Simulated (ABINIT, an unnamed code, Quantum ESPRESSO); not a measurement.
# Al: phonons from ABINIT, Quantum ESPRESSO and the unnamed code

Aluminum (Al), cubic, space group Fm3̄m (No. 225). All runs use LDA. The cells differ a little: a = 3.981 Å (ABINIT), a = 3.977 Å (Quantum ESPRESSO) and a = 3.978 Å (unnamed code).

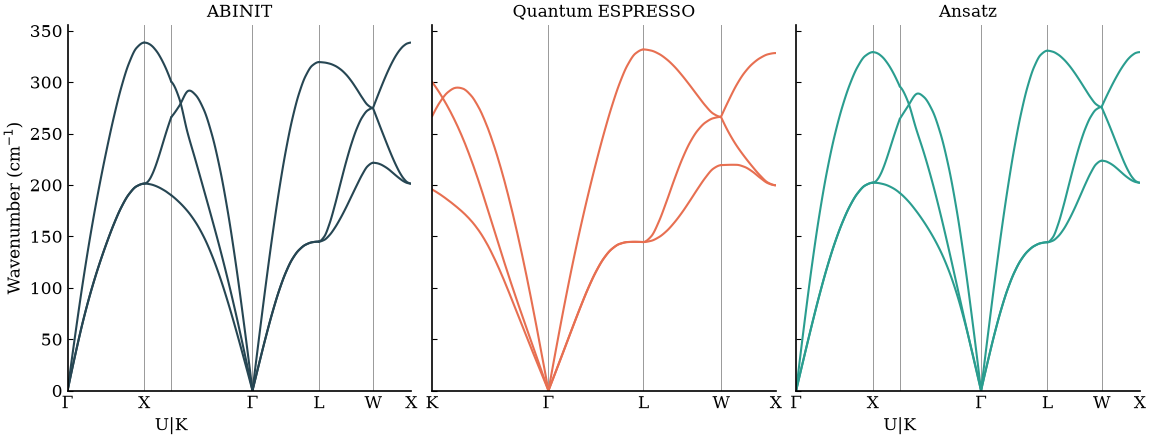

| branch at X | ABINIT (cm⁻¹) | Quantum ESPRESSO (cm⁻¹) | unnamed code (cm⁻¹) |
| --- | --- | --- | --- |
| 1 | 201 | 200 | 202 |
| 2 | 201 | 200 | 202 |
| 3 | 338 | 328 | 329 |

At the labelled points that lie on all the meshes, no frequency differs by more than 12.3 cm⁻¹, or 3.6 % of the highest one. Besides the program, at least the smearing, the cutoffs, the k-point meshes and the mesh or supercell behind the force constants differ between the runs. At points that aren't on all the meshes interpolation adds differences of its own.

Values given without a source come from calculations.

Wall times in the study that this comes from, which may hold more runs than are used here (LDA, Al, 1 atom), on shared hosts:

| program | run | k-mesh | cutoff | q-mesh | hardware | wall time |
| --- | --- | --- | --- | --- | --- | --- |
| unnamed code | DFPT phonons | 16×16×16 | 435.4 eV | 4×4×4 | 2 threads of Arm Neoverse V2 | 33 s |

Each time is that of one step. Some steps read the files of earlier runs, which need not all be listed here.

[This study's Quantum ESPRESSO runs used version 7.5.]
